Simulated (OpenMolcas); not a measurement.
## GeH$_{2}$ClO (charge −1): single-point calculation (part 1 of 2)

GeH$_{2}$ClO, charge −1, computed with B2PLYP/def2-SVPD, RKS (OpenMolcas 26.06).

The geometry is that of the parent species in another charge or spin state. The geometry comes from this level: PBE0-D4/def2-TZVP.

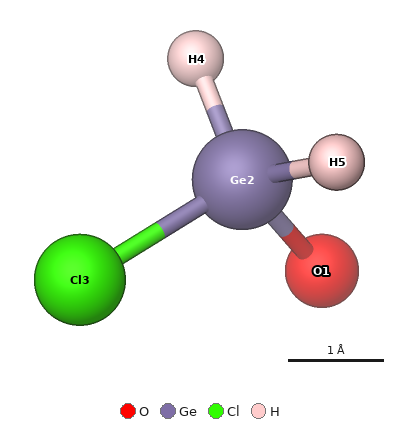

Fig. 1: The structure as given in the input (ball-and-stick view, seen at a tilt; atoms are numbered from 1 in the order of the input). Sticks mark near contacts. Bond lengths as drawn: Cl–Ge 2.14 Å, Ge–H 1.53 Å and Ge–O 1.78 Å.

Input:
```
* ClGeH2O Kohn-Sham DFT

&GATEWAY
 BASLIB=$CurrDir
 COORD
 5
 angstrom
 O       -0.272400      -0.591800       1.625500
 Ge       0.123700      -0.081200      -0.034500
 Cl      -1.347100       1.290100      -0.778900
 H        0.081000      -1.343800      -0.899000
 H        1.464600       0.653000       0.045400
 BASIS=def2-SVPD
 GROUP=NoSym

&SEWARD
 GRIDINPUT
 Grid=UltraFine
 End of Grid

&SCF
 CHARGE=-1
 KSDFT=B2PLYP_SCF
 THRESHOLDS=1e-10 1e-07 1e-07 1e-05
 PRORBITALS=1 1

&MBPT2
 FROZEN=15
```

Launch command:
```bash
export MOLCAS_MEM=1860
pymolcas test.inp > test.log
```

The program's output:
```
--- Start Module: gateway ---

                                              &GATEWAY

                       available to each process: 1.9 GB of memory, 1 thread

 Basis Set     1 Label: O.DEF2-SVPD
 Basis set is read from library:.
 basistype.tbl is not found

 Basis Set     2 Label: GE.DEF2-SVPD
 Basis set is read from library:.
 basistype.tbl is not found

 Basis Set     3 Label: CL.DEF2-SVPD
 Basis set is read from library:.
 basistype.tbl is not found

 Basis Set     4 Label: H.DEF2-SVPD
 Basis set is read from library:.
 basistype.tbl is not found

++    Symmetry information:
      ---------------------

                    Character Table for C1

                             E
                    a        1  x, y, xy, Rz, z, xz, Ry, yz, Rx, I
--

++    Basis set information:
      ----------------------

      Basis set label: O.DEF2-SVPD.........

      Electronic valence basis set:
      ------------------
      Associated Effective Charge   8.000000 au
      Associated Actual Charge      8.000000 au
      Nuclear Model: Point charge

      Shell  nPrim  nBasis  Cartesian Spherical Contaminant
         s       8       4        X
         p       5       3        X
         d       2       2                 X

      Basis set label: GE.DEF2-SVPD.........

      Electronic valence basis set:
      ------------------
      Associated Effective Charge  32.000000 au
      Associated Actual Charge     32.000000 au
      Nuclear Model: Point charge

      Shell  nPrim  nBasis  Cartesian Spherical Contaminant
         s      15       6        X
         p      10       4        X
         d       7       4                 X

      Basis set label: CL.DEF2-SVPD.........

      Electronic valence basis set:
      ------------------
      Associated Effective Charge  17.000000 au
      Associated Actual Charge     17.000000 au
      Nuclear Model: Point charge

      Shell  nPrim  nBasis  Cartesian Spherical Contaminant
         s      11       5        X
         p       8       4        X
         d       2       2                 X

      Basis set label: H.DEF2-SVPD.........

      Electronic valence basis set:
      ------------------
      Associated Effective Charge   1.000000 au
      Associated Actual Charge      1.000000 au
      Nuclear Model: Point charge

      Shell  nPrim  nBasis  Cartesian Spherical Contaminant
         s       4       2        X
         p       2       2        X
--

++    Molecular structure info:
      -------------------------

                    ************************************************
                    **** Cartesian Coordinates / bohr, angstrom ****
                    ************************************************

     Center  Label                x              y              z                     x              y              z
        1      O1              -0.514761      -1.118340       3.071750             -0.272400      -0.591800       1.625500
        2      GE2              0.233759      -0.153446      -0.065196              0.123700      -0.081200      -0.034500
        3      CL3             -2.545650       2.437936      -1.471908             -1.347100       1.290100      -0.778900
        4      H4               0.153068      -2.539414      -1.698864              0.081000      -1.343800      -0.899000
        5      H5               2.767693       1.233991       0.085794              1.464600       0.653000       0.045400

                    ***************************************
                    *    InterNuclear Distances / bohr    *
                    ***************************************

               1 O1            2 GE2           3 CL3           4 H4            5 H5
    1 O1       0.000000
    2 GE2      3.366264        0.000000
    3 CL3      6.116897        4.052063        0.000000
    4 H4       5.022370        2.892789        5.666445        0.000000
    5 H5       5.022340        2.892853        5.666351        4.925429        0.000000

                    *******************************************
                    *    InterNuclear Distances / angstrom    *
                    *******************************************

               1 O1            2 GE2           3 CL3           4 H4            5 H5
    1 O1       0.000000
    2 GE2      1.781350        0.000000
    3 CL3      3.236922        2.144259        0.000000
    4 H4       2.657724        1.530798        2.998553        0.000000
    5 H5       2.657708        1.530832        2.998504        2.606425        0.000000

                    **************************************
                    *    Valence Bond Angles / degree    *
                    **************************************
                          Atom centers                 Phi
                      4 H4       2 GE2      5 H5       116.71
--

            Nuclear Potential Energy            264.04762019 au

--- Stop Module: gateway /rc=_RC_ALL_IS_WELL_ ---

--- Start Module: seward ---

                                              &SEWARD

                       available to each process: 1.9 GB of memory, 1 thread

               SEWARD will generate:
                  Multipole Moment integrals up to order  2
                  Kinetic Energy integrals
                  Nuclear Attraction integrals (point charge)
                  One-Electron Hamiltonian integrals
                  Velocity integrals
                  Orbital angular momentum around ( -0.6070   0.4311  -0.0692 )
                  Velocity quadrupole around ( -0.6070   0.4311  -0.0692 )
                  Two-Electron Repulsion integrals

                   Integrals are discarded if absolute value <: 1.00E-14
                   Integral cutoff threshold is set to       <: 1.00E-16

            Nuclear Potential Energy            264.04762019 au

      Basis set specifications :
      Symmetry species         a
      Basis functions          104

--- Stop Module: seward /rc=_RC_ALL_IS_WELL_ ---
--- Module seward spent 2 seconds ---

--- Start Module: scf ---

                                                &SCF

                       available to each process: 1.9 GB of memory, 1 thread

 ###############################################################################
 ###     Minimized-density-differences option turned off!                    ###
 ###############################################################################
++    Input section:
      --------------

      Header of the integral files:

      Cartesian coordinates in angstrom:
      -----------------------------------------------------
      No.  Label        X            Y            Z
      -----------------------------------------------------
       1   O1        -0.27240000  -0.59180000   1.62550000
       2   GE2        0.12370000  -0.08120000  -0.03450000
       3   CL3       -1.34710000   1.29010000  -0.77890000
       4   H4         0.08100000  -1.34380000  -0.89900000
       5   H5         1.46460000   0.65300000   0.04540000
      -----------------------------------------------------
      Nuclear repulsion energy =  264.04762019
--

++    Orbital specifications:
      -----------------------

      Symmetry species               1
                                     a
      Frozen orbitals                0
      Aufbau                        30
      Start temperature = 0.500
      End temperature   = 0.010
      Temperature Factor= 0.460
      Deleted orbitals               0
      Total number of orbitals     104
      Number of basis functions    104
--

      Molecular charge                          -1.000

      Numerical integration parameters
      --------------------------------
      Radial quadrature type:                         MHL
      Size of radial grid:                            99
      Lebedev angular grid:                           41
      Angular grid pruned with the crowding factor:  1.00E+10
                                 and fading factor:  1.00E+01
      Screening threshold for integral computation:   1.00E-11
      Radial quadrature accuracy:                     1.00E-25
      Maximum batch size:                             128
      AO values are stored on disk
      The same grid will be used for all iterations.

      DFT functional specifications
      -----------------------------
      Using Libxc version: 6.2.2
      Please cite the following reference:
      S. Lehtola, C. Steigemann, M. J.T. Oliveira, and M. A.L. Marques.,  SoftwareX 7, 1–5 (2018) doi:10.1016/j.softx.2017.11.002

      * Becke 88
        - A. D. Becke.,  Phys. Rev. A 38, 3098 (1988) doi:10.1103/PhysRevA.38.3098
      * Lee, Yang & Parr
        - C. Lee, W. Yang, and R. G. Parr.,  Phys. Rev. B 37, 785 (1988) doi:10.1103/PhysRevB.37.785
        - B. Miehlich, A. Savin, H. Stoll, and H. Preuss.,  Chem. Phys. Lett. 157, 200 (1989) doi:10.1016/0009-2614(89)87234-3

++    Optimization specifications:
      ----------------------------

      SCF Algorithm: Conventional
      D(i)-D(i-1) density differences are used
      Number of density matrices in core                 5
      Maximum number of NDDO SCF iterations            400
      Maximum number of HF SCF iterations              400
      Threshold for SCF energy change             1.00E-10
      Threshold for density matrix                1.00E-07
      Threshold for Fock matrix                   1.00E-07
      Threshold for linear dependence             1.00E-09
      Threshold at which DIIS is turned on        1.50E-01
      Maximum depth in the DIIS procedure                5
      Maximum depth in the BFGS Hessian update          30
      Threshold at which QNR/C2DIIS is turned on  7.50E-02
      Threshold for Norm(delta) (QNR/C2DIIS)      1.00E-05
      All orbitals punched on: SCFORB
--

      Input vectors read from INPORB
      Orbital file label: *Guess orbitals

++ Convergence information
                                   B2PLYP_SCF iterations: Energy and convergence statistics

Iter     Tot. B2PLYP_SCF One-elec.       Two-elec.     Energy      Max Dij or  Max Fij      DNorm      TNorm      AccCon     Time
         Energy          Energy          Energy        Change      Delta Norm                                                in Sec.

 The total and one-electron energies are shifted by a value of      2000. a.u.

   1  -608.966286093 -2220.320313738  1347.306407459   0.00E+00    2.18E-01*   3.03E+00*    1.35E+01   3.76E+02   None         1.
   2  -604.989908210 -2183.637090609  1314.599562213   3.98E+00*   1.43E-01*   1.84E-02*    1.25E+02   3.69E+02   EDIIS        1.
   3  -609.567888063 -2215.704074454  1342.088566205  -4.58E+00*   3.10E-01*   2.33E-01*    3.13E+01   3.73E+02   EDIIS        1.
   4  -610.495562174 -2233.556270610  1359.013088250  -9.28E-01*   2.59E-01*   3.02E-01*    1.99E+01   3.78E+02   EDIIS        1.
   5  -611.998957067 -2226.452427826  1350.405850572  -1.50E+00*   2.61E-01*   1.76E-01*    1.53E+01   3.76E+02   EDIIS        1.
   6  -612.161169213 -2231.428942235  1355.220152837  -1.62E-01*   9.25E-02*   1.54E-01*    4.91E+00   3.76E+02   EDIIS        1.
   7  -612.454585947 -2228.947405185  1352.445199052  -2.93E-01*   1.03E-01*   5.29E-02*    1.95E+00   3.76E+02   EDIIS        1.
   8  -612.430623109 -2229.302625864  1352.824382570   2.40E-02*   2.01E-02*   3.41E-02*    6.83E-01   3.76E+02   EDIIS        1.
   9  -612.472123059 -2229.163343435  1352.643600190  -4.15E-02*   2.36E-02*   1.29E-02*    1.92E-01   3.76E+02   EDIIS        1.
  10  -612.470899133 -2229.179109487  1352.660590168   1.22E-03*   5.36E-03*   7.28E-03*    1.88E-01   3.76E+02   EDIIS        1.

       Fermi aufbau procedure completed!
      nOcc=   30
```

Timing: the OpenMolcas run behind this (5 atoms in its input) needed 25 s of wall time on one thread of Intel Xeon 6975P-C (Granite Rapids). The host was shared with other jobs, which can slow a run.
